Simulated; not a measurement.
**HfO (quintet): inputs that go wrong**

2 inputs are run for HfO (quintet) as typed; the log has to tell whether the result can be used and what must change.

Computed with an electronic-structure code, Gaussian basis. Level: the settings change from run to run.

24 further runs of the same task are left out: 11 for a known fault of the program, 2 that didn't finish, 11 set aside as unsound or not needed.

### Step 1. The geometry

The geometry is a PBE0/def2-TZVP stationary point (not a proven minimum). No spin-orbit coupling is included. Elements past krypton take def2 core potentials.

2 atoms, charge 0, spin multiplicity 5.

Atoms are counted from 1 here; the program's logs count them from 0.

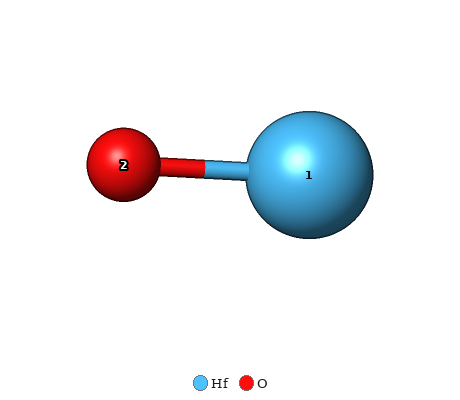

The geometry (hafnium blue, oxygen red); atoms are numbered from 1 in the order of the file.

### Step 2. Attempt 1

in.yaml reads:

```yaml
crystal:
  periodic: [false, false, false]
  atoms:
    - {symbol: Hf, position_ang: [0.000000, 0.000000, 0.000000]}
    - {symbol: O, position_ang: [0.000000, 0.000000, 1.995600]}
basis:
  gaussian: {orbitals: def2-SVP}
magnetization: {spin_polarized: false, initial_magnetization: 4}
correlation: {method: fic_mrcisd_q, electrons: outside_noble_gas, active_space: {window: {electrons: 6, orbitals: 6}, states: [{multiplicity: 5, weights: [1, 1]}], root: 2}}
accuracy: high
```

Run with:

```console
$ dft run in.yaml --threads 1 --pin off --events-out ev --progress --plain --max-ram 2393MiB
```

The program printed:

```text
Error: the active space averages no state 2, counted from zero
```

Run time: 0.03 s. Hardware: 1 thread of Arm Neoverse V2, shared host.

Diagnosis: The run was refused. The root asked for lies beyond the states averaged. Fix: average more states or name a lower root.

### Step 3. Attempt 2

in.yaml reads:

```yaml
crystal:
  periodic: [false, false, false]
  atoms:
    - {symbol: Hf, position_ang: [0.000000, 0.050000, 2.295600]}
    - {symbol: O, position_ang: [0.000000, 0.000000, 1.995600]}
basis:
  gaussian: {orbitals: def2-SVP}
magnetization: {spin_polarized: false, initial_magnetization: 4}
correlation: {method: sc_nevpt2, electrons: outside_noble_gas, active_space: {window: {electrons: 4, orbitals: 5}}}
```

The command is unchanged.

The program printed, cut to the lines that bear on the results:

```text
Functional definition: HF
  name "HF"
  cite "Fock, Z. Phys. 61, 126 (1930) doi:10.1007/BF01340294"
  parent pbe
[...]
454 factors; integrals over basis functions are off by at most 3.3e-4 eV
[...]
a density is far from that of the atoms, so the factors are made again for it
530 factors; integrals over basis functions are off by at most 4.7e-5 eV
[...]
mean field -610.29496969 eV, -22.4279264634 hartree, gradient 2.7e-6 eV, S^2 6.000000; 10 other end points of the search recorded, 0 dependent functions left out
reference -610.29496969 eV, -22.4279264634 hartree; 12, 8 occupied and 34, 38 virtual orbitals, 530 factors
state -610.29496969 eV, -22.4279264634 hartree
state -610.29496969 eV, -22.4279264634 hartree; corrected -613.69574060 eV, -22.5529024890 hartree
WARN: 1 active orbitals are nearly empty or full. The corrections depend on them more than the energy does, and are more stable in an active space without them
Total energy: -613.69574060 eV, -22.5529024890 hartree
```

Run time: 2.1 s. Hardware: 1 thread of Arm Neoverse V2, shared host.

**Diagnosis.** The run converged, which proves nothing about the input. One atom lies on top of another. The shortest distance is 0.30 Å, against 2.00 Å in the geometry of step 1. Its energy belongs to another geometry. Cure: restore its position.

### Step 4. Summary

```
attempt                   level      ended                                               cause    time
      1  MRCISD+Q(6,6)/def2-SVP    refused  the root asked for lies beyond the states averaged  0.03 s
      2    NEVPT2(4,5)/def2-SVP  converged                     one atom lies on top of another   2.1 s
```

1 refused, 1 converged. The input that converges on a wrong geometry or spin is the dangerous one: no error points at it, so geometry and ⟨S²⟩ have to be checked.
